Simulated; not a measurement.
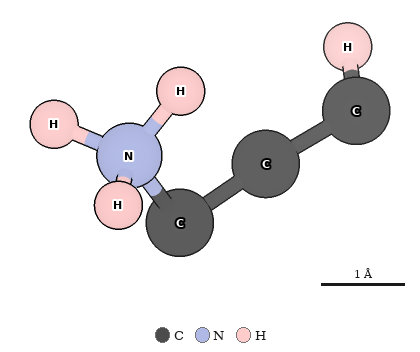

Figure 1. The structure (ball-and-stick view, seen at a tilt).

## Run report: C3H4N (charge −1), single-point calculation

System: C3H4N, charge −1.
Method: RKS PBE-D4/def2-TZVPPD.

The geometry comes from this level: PBE0-D4/def2-TZVPD.

## What the program printed
```
Functional definition: PBE
  name "PBE"
  cite "Perdew, Burke & Ernzerhof, Phys. Rev. Lett. 77, 3865 (1996) doi:10.1103/PhysRevLett.77.3865"
  parent pbe
  parameter kappa = 0.804
  parameter beta = 0.06672455060314922
  exchange = pbe_x(kappa = kappa, mu = beta*pi^2/3)
  correlation = pbe_c(beta = beta)
937 factors; their error is unknown
mean field evaluation 1: about -4646.7000 eV, gradient 5.8e1 eV
mean field evaluation 2: about -4464.2702 eV, gradient 1.8e2 eV
mean field evaluation 4: about -4655.2292 eV, gradient 2.7e1 eV
mean field evaluation 8: about -4656.8748 eV, gradient 1.2e0 eV
mean field evaluation 16: about -4656.8551 eV, gradient 4.5e-4 eV
mean field -4656.85507465 eV, -171.1362674636 hartree, gradient 2.0e-5 eV, S^2 0.000000; 1 other end points of the search recorded, 0 dependent functions left out
reference -4656.85511851 eV, -171.1362690755 hartree; 15, 15 occupied and 201, 201 virtual orbitals, 937 factors
Total energy: -4657.00008618 eV, -171.1415965390 hartree
```

This output came from the following input.

## The input
```yaml
crystal:
  periodic: [false, false, false]
  atoms:
    - {symbol: C, position_ang: [0.505592, -2.089326, 0.310916]}
    - {symbol: C, position_ang: [-0.193864, 0.336102, 1.045355]}
    - {symbol: C, position_ang: [0.084280, -0.908633, 0.673111]}
    - {symbol: N, position_ang: [-0.061691, 1.184919, -0.257273]}
    - {symbol: H, position_ang: [0.340462, 0.612796, -1.020366]}
    - {symbol: H, position_ang: [0.538686, 1.990488, -0.091189]}
    - {symbol: H, position_ang: [-0.966955, 1.542725, -0.564447]}
    - {symbol: H, position_ang: [-0.282710, -2.769926, -0.048121]}
basis:
  gaussian: {orbitals: "def2-TZVPPD.json"}
total_charge: -1
hamiltonian: {xc: pbe, dispersion: d4}
```

Command:
```bash
dft run in.yaml --threads 2 --pin off --events-out ev --progress --plain --max-ram 4352MiB
```

## Results in brief

| quantity | value |
| --- | --- |
| outcome | converged |
| total energy | −4657.0001 eV |
| mean-field energy | −4656.8551 eV |
| dispersion energy | −0.1450 eV |
| SCF solution under orbital rotations | stable |
| hardware | 2 threads of Arm Neoverse V1, 23 GiB of memory available, shared host |
| wall time | 3.2 s (CPU time 6 s) |
| peak memory | 0.2 GiB |
